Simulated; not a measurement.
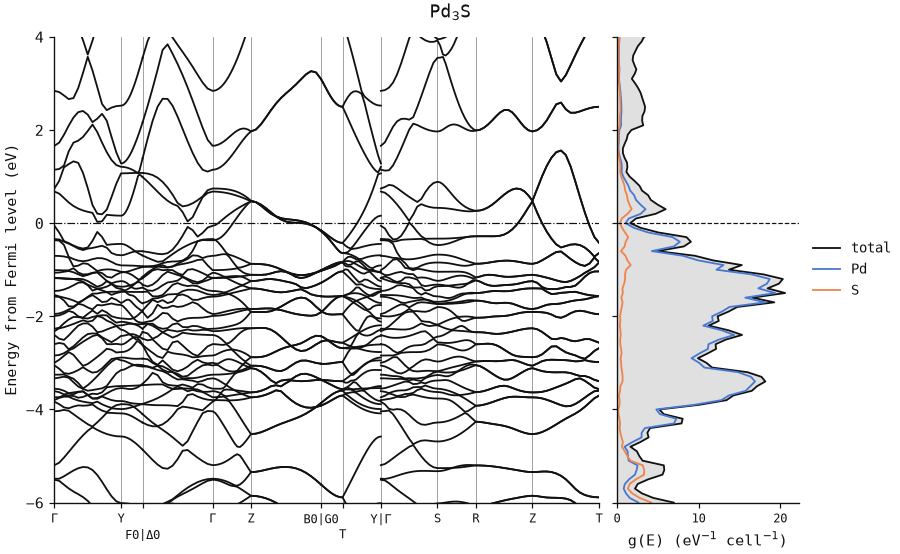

Band structure and density of states. Energies are counted from the Fermi level. The partial curves are projected on Löwdin-orthogonalised atomic shells; they sum to less than the total at higher energies, where shells without a projector contribute.

Input of the run:

```
crystal:
  lattice:
    - [3.7050078589, -2.696781567, 0.0]
    - [3.7050078589, 2.696781567, 0.0]
    - [0.0, 0.0, 6.4418531832]
  atoms:
    - { symbol: Pd, position: [0.4580384989, 0.1530195501, 0.75] }
    - { symbol: Pd, position: [0.8469804499, 0.5419615011, 0.75] }
    - { symbol: Pd, position: [0.0, 0.0, 0.0] }
    - { symbol: Pd, position: [0.0, 0.0, 0.5] }
    - { symbol: Pd, position: [0.1530195501, 0.4580384989, 0.25] }
    - { symbol: Pd, position: [0.5419615011, 0.8469804499, 0.25] }
    - { symbol: S, position: [0.6927216675, 0.3072783325, 0.25] }
    - { symbol: S, position: [0.3072783325, 0.6927216675, 0.75] }
basis:
  ecutwfc: 420
kpoints:
  mp_grid: { grid: [10, 10, 6] }
  band_path:
    path:
      - [[0.0, 0.0, 0.0], [0.5, 0.5, 0.0], [0.3824504, 0.6175496, 0.0]]
      - [[-0.3824504, 0.3824504, 0.0], [0.0, 0.0, 0.0], [0.0, 0.0, 0.5], [-0.3824504, 0.3824504, 0.5]]
      - [[0.3824504, 0.6175496, 0.5], [0.5, 0.5, 0.5], [0.5, 0.5, 0.0]]
      - [[0.0, 0.0, 0.0], [0.0, 0.5, 0.0], [0.0, 0.5, 0.5], [0.0, 0.0, 0.5], [0.5, 0.5, 0.5]]
    npoints: 14
hamiltonian:
  xc: pbe
scf:
  occupations: { method: gaussian, width: 0.1 }
  n_extra_bands: 20
output:
  forces: true
  stress: true
  eigenvalues: true
  populations: true
  dos: { projected: true, de: 0.02, nscf_kmesh: { grid: [12, 12, 8] } }
  bader: true
  write_density: true
  write_potential: true
  elf: true
  volumetric_format: npy
```

Run as:
```bash
dft run input.yaml --threads 1 --pin off --max-ram 2560MiB --backend cpu --events-out ev --progress --plain --runs-dir out
```

Does this material conduct, going by its bands?

A metal: 4 bands cross the Fermi level along this path.

What is the density of states at the Fermi level?

The density of states at the Fermi level isn't well fixed here: it changes fast, and within 0.3 eV it runs from 1.6 to 8.5 per eV and cell.

Which levels at Z lie nearest to the Fermi level?

At Z the nearest levels lie 0.87 eV below and 0.47 eV above the Fermi level.

Run time: the PBE single point behind this (8 atoms in its input) took 5.8 min of wall time on one thread of Intel Xeon Platinum 8259CL (Skylake/Cascade Lake), with a peak memory of 1.5 GiB. The host was shared with other jobs. The program was a development build.
